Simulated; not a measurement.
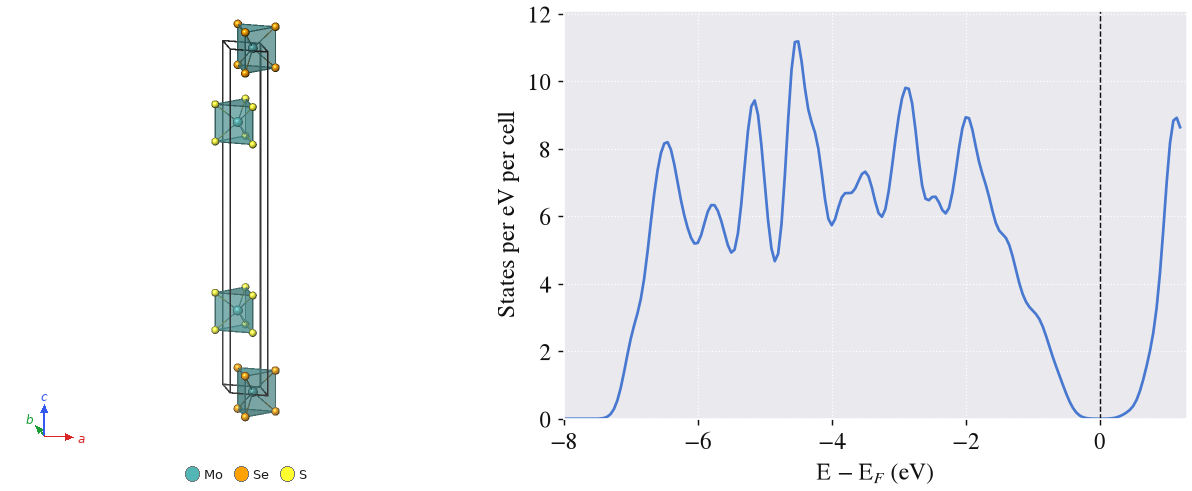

Density of states, beside the structure. Energies are counted from the Fermi level. The curve is built from the levels of the k mesh with Gaussians 0.3 eV wide, which also blur the band edges.

Calculation on Mo₃Se₂S₄, space group P-6m2 (No. 187), 9 atoms in the cell; a = 3.21 Å, b = 3.21 Å, c = 28.38 Å, α = 90.00°, β = 90.00°, γ = 120.00°.

Level of theory: DFT, r2SCAN+rVV10, plane waves, PAW, no spin polarisation, 12×12×2 k mesh.

Q: Metal or insulator, going by the density of states?

A: There is a gap; over the k points computed it is 0.91 eV.

Q: How wide is the upper valence band?

A: The upper group of valence states starts about 6.7 eV under the valence-band top (which lies at −0.4 eV on this axis), with a gap beneath it; it holds about 42 electrons a cell.

The r2SCAN+rVV10 single point behind this (9 atoms in its input) took 26 s of wall time on 4 threads of Intel Xeon Platinum 8488C (Sapphire Rapids), with a peak memory of 1.6 GiB. The host was shared with other jobs. The program was a development build.
